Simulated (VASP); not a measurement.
# A VASP study of NbB2 (PBEsol): structure first, properties next, part 2 of 4

Aim: relax NbB2 with PBEsol, compute its properties on that cell and hold them against experiment. The start is a cell from a database of measured crystal structures.

VASP 6.6.1; PBEsol; plane waves and PAW (Nb_sv, B).

Still holding for the runs below: This run has no spin polarisation. Its electron count is odd, so without a moment it is a metal by construction. The k-mesh is coarse for a metal.

So far. Step 2 (Relaxing cell and atoms (PBEsol)): It ends with forces that vanish by symmetry and a pressure of -0.02 GPa. The volume lies -0.4 % from that of the database's start, which holds the thermal and zero-point expansion of its experiment. The relaxed cell has a = 3.087, c = 3.306 Å (conventional setting).

## (3) Single point with fields (PBEsol)

The relaxed cell gets a fresh self-consistent run, on a basis set for its own volume, to fix the density and to check the remaining stress.

The input, INCAR:

```
SYSTEM = NbB2
PREC = Accurate
ENCUT = 420
EDIFF = 1E-06
NELM = 100
ISMEAR = 0
SIGMA = 0.05
LREAL = .FALSE.
ALGO = Normal
GGA = PS
NBANDS = 15
LASPH = .TRUE.
LORBIT = 11
LWAVE = .FALSE.
LCHARG = .TRUE.
ISIF = 2
LELF = .TRUE.
LVHAR = .TRUE.
```

The input, POSCAR:

```
NbB2
1.0
    3.0869409239      0.0000000000      0.0000000000
   -1.5434704619      2.6733692601      0.0000000000
    0.0000000000      0.0000000000      3.3056034464
Nb B
1 2
Direct
    0.0000000000      0.0000000000      0.0000000000
    0.3333333333      0.6666666667      0.5000000000
    0.6666666667      0.3333333333      0.5000000000
```

The input, KPOINTS:

```
Automatic mesh
0
Gamma
8 8 7
0 0 0
```

Potentials, in the order of the species: Nb_sv and B (PBE family, release 64).

Run with:

```sh
$ mpirun -np 2 vasp_std
```

The program printed:

```text
[banner, memory and clock lines left out]
running    2 mpi-ranks, on    1 nodes
 distrk:  each k-point on    2 cores,    1 groups
 distr:  one band on    1 cores,    2 groups

 POSCAR found type information on POSCAR NbB
 POSCAR found :  2 types and       3 ions
 [... a notice as in an earlier step ...]

 LDA part: xc-table for (Slater+PW92), standard interpolation
|                                                                             |
|           W    W    AA    RRRRR   N    N  II  N    N   GGGG   !!!           |
|           W    W   A  A   R    R  NN   N  II  NN   N  G    G  !!!           |
|           W    W  A    A  R    R  N N  N  II  N N  N  G       !!!           |
|           W WW W  AAAAAA  RRRRR   N  N N  II  N  N N  G  GGG   !            |
|           WW  WW  A    A  R   R   N   NN  II  N   NN  G    G                |
|           W    W  A    A  R    R  N    N  II  N    N   GGGG   !!!           |
|                                                                             |
|     The number of bands has been changed from the values supplied in        |
|     The orbitals not found in the WAVECAR file will be initialized with     |
|     random numbers, which is usually adequate. For correlated               |
|     calculations, however, you should redo the groundstate calculation.     |
|     I found NBANDS = 15. Now, NBANDS = 16.                                  |
|                                                                             |

 POSCAR, INCAR and KPOINTS ok, starting setup
 FFT: planning ... GRIDC
 FFT: planning ... GRID_SOFT
 FFT: planning ... GRID
 WAVECAR not read
 entering main loop
       N       E                     dE             d eps       ncg     rms          rms(c)
DAV:   1     0.110694545894E+03    0.11069E+03   -0.87973E+03  1288   0.995E+02
DAV:   2    -0.262205273810E+02   -0.13692E+03   -0.13304E+03  1656   0.347E+02
DAV:   3    -0.305336872342E+02   -0.43132E+01   -0.41944E+01  1992   0.528E+01
DAV:   4    -0.306673423345E+02   -0.13366E+00   -0.13361E+00  1680   0.829E+00
DAV:   5    -0.306709350085E+02   -0.35927E-02   -0.35923E-02  1968   0.114E+00    0.123E+01
DAV:   6    -0.273842779968E+02    0.32867E+01   -0.11669E+01  1976   0.252E+01    0.309E+00
DAV:   7    -0.274040141924E+02   -0.19736E-01   -0.47310E-01  1568   0.537E+00    0.204E+00
DAV:   8    -0.274019073761E+02    0.21068E-02   -0.52826E-02  2160   0.188E+00    0.340E-01
DAV:   9    -0.274014002510E+02    0.50713E-03   -0.89558E-03  1920   0.724E-01    0.147E-01
DAV:  10    -0.274011700222E+02    0.23023E-03   -0.97256E-04  1768   0.292E-01    0.466E-02
DAV:  11    -0.274011739353E+02   -0.39131E-05   -0.52595E-05  1704   0.757E-02    0.192E-02
DAV:  12    -0.274011685571E+02    0.53782E-05   -0.19618E-05  1896   0.322E-02    0.257E-03
DAV:  13    -0.274011685809E+02   -0.23807E-07   -0.93435E-07  1008   0.840E-03
   1 F= -.27401169E+02 E0= -.27399856E+02  d E =-.262605E-02
```

Elapsed: 22 s, on 2 MPI ranks of AMD EPYC 7R43, shared host; peak memory 0.18 GiB.

OUTCAR, selected parts (step 3):

```text
  LATTYP: Found a hexagonal cell.
 ALAT       =     3.0869409239
 C/A-ratio  =     1.0708346962

The static configuration has the point symmetry D_6h.

 Found     40 irreducible k-points:

   k-points           NKPTS =     40   k-points in BZ     NKDIM =     40   number of bands    NBANDS=     16

   ENCUT  =  420.0 eV  30.87 Ry    5.56 a.u.   5.16  5.16  5.52*2*pi/ulx,y,z

   NELECT =      19.0000    total number of electrons

 E-fermi :  12.6561

 k-point     1 :       0.0000    0.0000    0.0000
  band No.  band energies     occupation
    ...
      5      -1.7213      2.00000
      6       8.2696      2.00000
      7       8.2832      2.00000
      8       8.2832      2.00000
      9       9.4641      2.00000
     10      13.9151      0.00000
     11      13.9151      0.00000
     12      15.8170      0.00000
     13      15.8170      0.00000
     14      16.9571      0.00000
    ...

 k-point     2 :       0.1250   -0.0000    0.0000
  band No.  band energies     occupation
    ...
      5      -1.3999      2.00000
      6       7.5243      2.00000
      7       8.3710      2.00000
      8       8.5021      2.00000
      9       8.9731      2.00000
     10      13.7581      0.00000
     11      14.4094      0.00000
     12      14.6223      0.00000
     13      14.8194      0.00000
     14      18.0392      0.00000
    ...

  Total       -0.0104130     -0.0104130      0.0027334     -0.0000000      0.0000000      0.0000000
  in kB       -0.6115754     -0.6115754      0.1605391     -0.0000000      0.0000000      0.0000000
  external PRESSURE =      -0.3542039 kB  Pullay stress =       0.0000000 kB

  energy-cutoff  :      420.00
  volume of cell :       27.28
      direct lattice vectors                 reciprocal lattice vectors
     3.086940924  0.000000000  0.000000000     0.323945299  0.187029905  0.000000000
    -1.543470462  2.673369260  0.000000000     0.000000000  0.374059811  0.000000000
     0.000000000  0.000000000  3.305603446     0.000000000  0.000000000  0.302516626

 POSITION                                       TOTAL-FORCE (eV/Angst)
 -----------------------------------------------------------------------------------
      0.00000      0.00000      0.00000         0.000000      0.000000      0.000000
     -0.00000      1.78225      1.65280         0.000000     -0.000000      0.000000
      1.54347      0.89112      1.65280        -0.000000      0.000000      0.000000
 -----------------------------------------------------------------------------------
    total drift:                               -0.000000      0.000000      0.000000

  FREE ENERGIE OF THE ION-ELECTRON SYSTEM (eV)
  ---------------------------------------------------
  free  energy   TOTEN  =       -27.4011685809 eV

  energy  without entropy=      -27.3985425265  energy(sigma->0) =      -27.39985555

[... 3 parts as in an earlier step ...]

[... 7 further parts left out ...]
```

Numbers from this step:

```yaml
scf_cycles: 13
bands: 16
pressure: -0.03542 GPa
```

Valence electrons inside each PAW sphere by angular momentum. Sphere charges, by row:

```
atom  s (e)  p (e)  d (e)  tot (e)
 Nb1  2.152  6.058  2.582    10.79
  B2  0.667  1.306      0    1.973
  B3  0.667  1.306      0    1.973
```

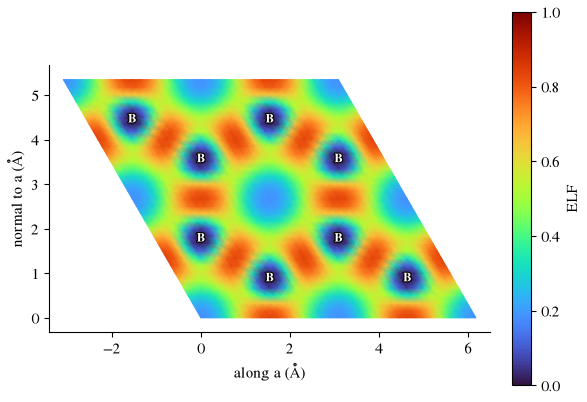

ELF in the ab plane at fractional z = 0.500, with atoms of B within 0.2 Å of it. It is the smooth field of the valence electrons, not physical close to the nuclei.

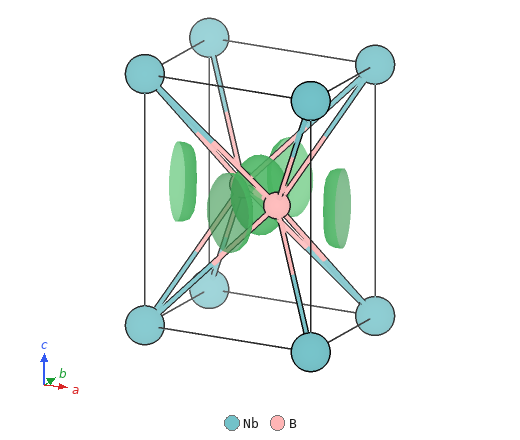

Surface of ELF = 0.76.

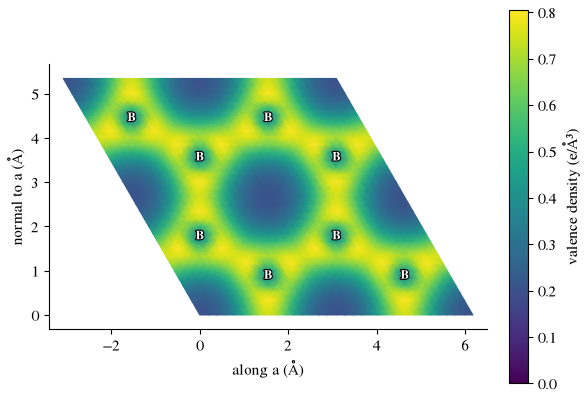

Valence density in the ab plane at fractional z = 0.500, with atoms of B within 0.2 Å of it. It is the smooth field of the valence electrons, not physical close to the nuclei.

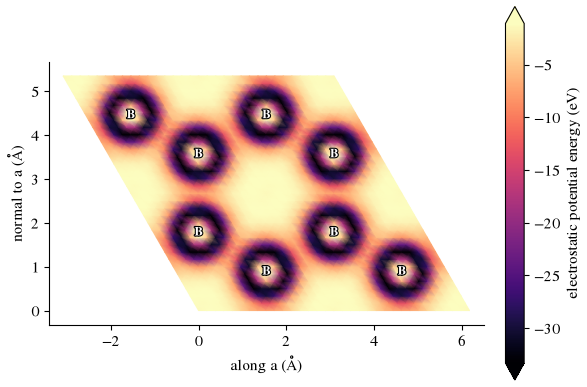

Electrostatic potential energy in the ab plane at fractional z = 0.500, with atoms of B within 0.2 Å of it. With pseudopotentials it is smooth inside the atoms' cores, unlike the true potential.

In this run the pressure is -0.04 GPa, small enough to go on.

## (4) Bands along the symmetry lines (PBEsol)

The mesh alone shows little of the dispersion and can miss band extrema, so KPOINTS_OPT adds a path through the symmetry points after the self-consistent cycle.

The input, INCAR:

```
SYSTEM = NbB2
PREC = Accurate
ENCUT = 420
EDIFF = 1E-06
NELM = 100
ISMEAR = 0
SIGMA = 0.05
LREAL = .FALSE.
ALGO = Normal
GGA = PS
NBANDS = 22
LASPH = .TRUE.
LORBIT = 11
LWAVE = .FALSE.
LCHARG = .FALSE.
KPAR = 2
```

POSCAR is that of step 3.

KPOINTS is that of step 3.

The input, KPOINTS_OPT:

```
Line mode
16
Line-mode
Reciprocal
  0.00000000   0.00000000   0.00000000 GAMMA
  0.50000000   0.00000000   0.00000000 M

  0.50000000   0.00000000   0.00000000 M
  0.33333333   0.33333333   0.00000000 K

  0.33333333   0.33333333   0.00000000 K
  0.00000000   0.00000000   0.00000000 GAMMA

  0.00000000   0.00000000   0.00000000 GAMMA
  0.00000000   0.00000000   0.50000000 A

  0.00000000   0.00000000   0.50000000 A
  0.50000000   0.00000000   0.50000000 L

  0.50000000   0.00000000   0.50000000 L
  0.33333333   0.33333333   0.50000000 H

  0.33333333   0.33333333   0.50000000 H
  0.00000000   0.00000000   0.50000000 A

  0.50000000   0.00000000   0.50000000 L
  0.50000000   0.00000000   0.00000000 M

  0.33333333   0.33333333   0.00000000 K
  0.33333333   0.33333333   0.50000000 H
```

Run with:

```sh
$ mpirun -np 2 vasp_std
```

The program printed:

```text
[banner, memory and clock lines left out]
running    2 mpi-ranks, on    1 nodes
 distrk:  each k-point on    1 cores,    2 groups
 distr:  one band on    1 cores,    1 groups

 POSCAR found type information on POSCAR NbB
 POSCAR found :  2 types and       3 ions
 [... a notice as in an earlier step ...]

 LDA part: xc-table for (Slater+PW92), standard interpolation
 POSCAR, INCAR and KPOINTS ok, starting setup
 FFT: planning ... GRIDC
 FFT: planning ... GRID_SOFT
 FFT: planning ... GRID
 WAVECAR not read
 entering main loop
       N       E                     dE             d eps       ncg     rms          rms(c)
DAV:   1     0.116315564785E+03    0.11632E+03   -0.80476E+03  1760   0.725E+02
DAV:   2    -0.261767381983E+02   -0.14249E+03   -0.13629E+03  2126   0.268E+02
DAV:   3    -0.305328923253E+02   -0.43562E+01   -0.42788E+01  2464   0.442E+01
DAV:   4    -0.306667838816E+02   -0.13389E+00   -0.13364E+00  2264   0.687E+00
DAV:   5    -0.306709875761E+02   -0.42037E-02   -0.42035E-02  2462   0.110E+00    0.123E+01
DAV:   6    -0.274016018092E+02    0.32694E+01   -0.76534E+00  2602   0.184E+01    0.309E+00
DAV:   7    -0.274061214022E+02   -0.45196E-02   -0.28735E-01  2126   0.366E+00    0.210E+00
DAV:   8    -0.274015879762E+02    0.45334E-02   -0.31842E-02  2934   0.113E+00    0.216E-01
DAV:   9    -0.274011911651E+02    0.39681E-03   -0.25932E-03  2176   0.314E-01    0.104E-01
DAV:  10    -0.274011822281E+02    0.89371E-05   -0.37229E-04  2406   0.152E-01    0.285E-02
DAV:  11    -0.274011701236E+02    0.12104E-04   -0.34255E-05  2488   0.531E-02    0.164E-02
DAV:  12    -0.274011685485E+02    0.15751E-05   -0.21997E-06  1894   0.991E-03    0.242E-03
DAV:  13    -0.274011684993E+02    0.49144E-07   -0.41447E-07  1246   0.555E-03
   1 F= -.27401168E+02 E0= -.27399856E+02  d E =-.262509E-02
 Start KPOINTS_OPT (optional k-point list driver)
k-point batch [1-40\144]
       N       E                     dE             ncg
DAV:   1     0.506499933081E+03   -0.19644E+05     1768
DAV:   2    -0.521269180151E+04   -0.57192E+04     2088
DAV:   3    -0.538937452205E+04   -0.17668E+03     2482
DAV:   4    -0.539299031916E+04   -0.36158E+01     2268
DAV:   5    -0.539305259337E+04   -0.62274E-01     2420
DAV:   6    -0.539305318237E+04   -0.58900E-03     2242
DAV:   7    -0.539305318684E+04   -0.44706E-05     2014
DAV:   8    -0.539305318704E+04   -0.19884E-06     1470
[...]
k-point batch [121-144\144]
       N       E                     dE             ncg
DAV:   1     0.103035666852E+05   -0.17163E+05     1056
DAV:   2     0.682726809393E+04   -0.34763E+04     1242
DAV:   3     0.672774689110E+04   -0.99521E+02     1436
DAV:   4     0.672389302613E+04   -0.38539E+01     1418
DAV:   5     0.672382694268E+04   -0.66083E-01     1440
DAV:   6     0.672382447310E+04   -0.24696E-02     1456
DAV:   7     0.672382445834E+04   -0.14761E-04     1324
DAV:   8     0.672382445803E+04   -0.31337E-06     1066
```

Wall time 61 s (2 MPI ranks); peak memory 0.24 GiB; 2 min of CPU time.

Parts of OUTCAR (step 4):

```text
The static configuration has the point symmetry D_6h.

 Found     40 irreducible k-points:

   k-points           NKPTS =     40   k-points in BZ     NKDIM =     40   number of bands    NBANDS=     22

   NELECT =      19.0000    total number of electrons

 E-fermi :  12.6560

 k-point     1 :       0.0000    0.0000    0.0000
  band No.  band energies     occupation
    ...
      5      -1.7212      2.00000
      6       8.2695      2.00000
      7       8.2832      2.00000
      8       8.2832      2.00000
      9       9.4641      2.00000
     10      13.9150      0.00000
     11      13.9150      0.00000
     12      15.8169      0.00000
     13      15.8169      0.00000
     14      16.9572      0.00000
    ...

 k-point     2 :       0.1250   -0.0000    0.0000
  band No.  band energies     occupation
    ...
      5      -1.3999      2.00000
      6       7.5244      2.00000
      7       8.3710      2.00000
      8       8.5020      2.00000
      9       8.9731      2.00000
     10      13.7579      0.00000
     11      14.4094      0.00000
     12      14.6222      0.00000
     13      14.8194      0.00000
     14      18.0392      0.00000
    ...

  Total       -0.0082909     -0.0082909      0.0054519     -0.0000000     -0.0000000      0.0000000
  in kB       -0.4869394     -0.4869394      0.3201986     -0.0000000     -0.0000000      0.0000000
  external PRESSURE =      -0.2178934 kB  Pullay stress =       0.0000000 kB

 POSITION                                       TOTAL-FORCE (eV/Angst)
 -----------------------------------------------------------------------------------
      0.00000      0.00000      0.00000        -0.000000      0.000000      0.000000
     -0.00000      1.78225      1.65280         0.000000      0.000000     -0.000000
      1.54347      0.89112      1.65280        -0.000000      0.000000      0.000000
 -----------------------------------------------------------------------------------
    total drift:                               -0.000000      0.000000      0.000000

  FREE ENERGIE OF THE ION-ELECTRON SYSTEM (eV)
  ---------------------------------------------------
  free  energy   TOTEN  =       -27.4011684993 eV

  energy  without entropy=      -27.3985434066  energy(sigma->0) =      -27.39985595

[... 8 parts as in an earlier step ...]

[... 5 further parts left out ...]
```

Spin-orbit coupling is off here; it would split degenerate levels.

This step gave:

* bands: 22
* pressure: -0.02179 GPa

The electronic bands at the labelled points (eV, zero at the Fermi level; # counts the bands kept):

```
    point      #1     #2     #3     #4     #5     #6     #7    #8
        Γ   -4.39  -4.37  -4.37  -3.19   1.26   1.26   3.16  3.16
        M   -9.83  -5.30  -4.55  -4.28   0.31   1.72   2.61  3.23
        K   -9.17  -8.61  -3.85  -3.85   0.01   0.01   1.09  7.41
        Γ   -4.39  -4.37  -4.37  -3.19   1.26   1.26   3.16  3.16
        A   -8.69  -1.99  -1.99  -1.80  -1.80  -1.21  -1.21  0.62
        L   -8.22  -6.33  -5.90  -3.43   2.16   2.99   3.59  5.11
        H  -10.24  -6.23  -4.37  -4.37   2.24   4.70   4.70  5.14
        A   -8.69  -1.99  -1.99  -1.80  -1.80  -1.21  -1.21  0.62
jump to L   -8.22  -6.33  -5.90  -3.43   2.16   2.99   3.59  5.11
        M   -9.83  -5.30  -4.55  -4.28   0.31   1.72   2.61  3.23
jump to K   -9.17  -8.61  -3.85  -3.85   0.01   0.01   1.09  7.41
        H  -10.24  -6.23  -4.37  -4.37   2.24   4.70   4.70  5.14
```

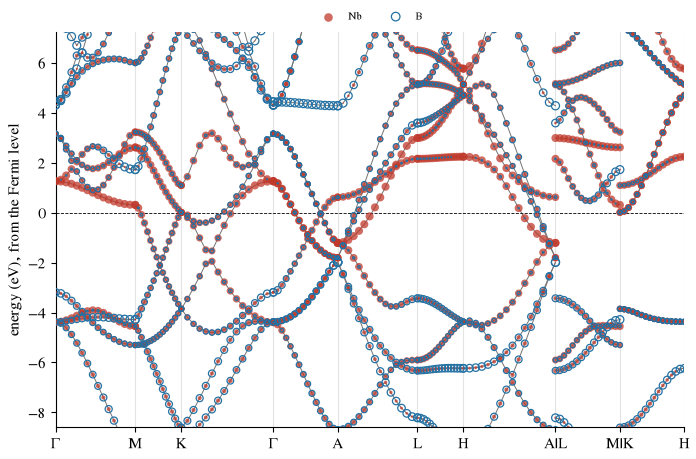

Electronic bands along the path; dots are coloured as in the legend, and their area grows with the weight.

There is no gap at this level.

(Continued in part 3 of 4.)

[Lines on the potential files, build, host, timing and source positions are cut from VASP's logs without a mark.]

[Logs are printed without paths, hosts, clocks, repeated set-up lines and the standing remarks that a program may print on its own settings, such as how far it seeks lower states.]

[Hosts, paths, dates, database ids (printed as entryN), source tags and the programs' standing remarks are cut or masked in the printed files.]

[A measured line is paired with the nearest computed mode of its activity, which favours agreement.]

[In band tables of VASP the shares of atoms and orbitals are scaled to a sum of 1 inside the atoms' spheres.]
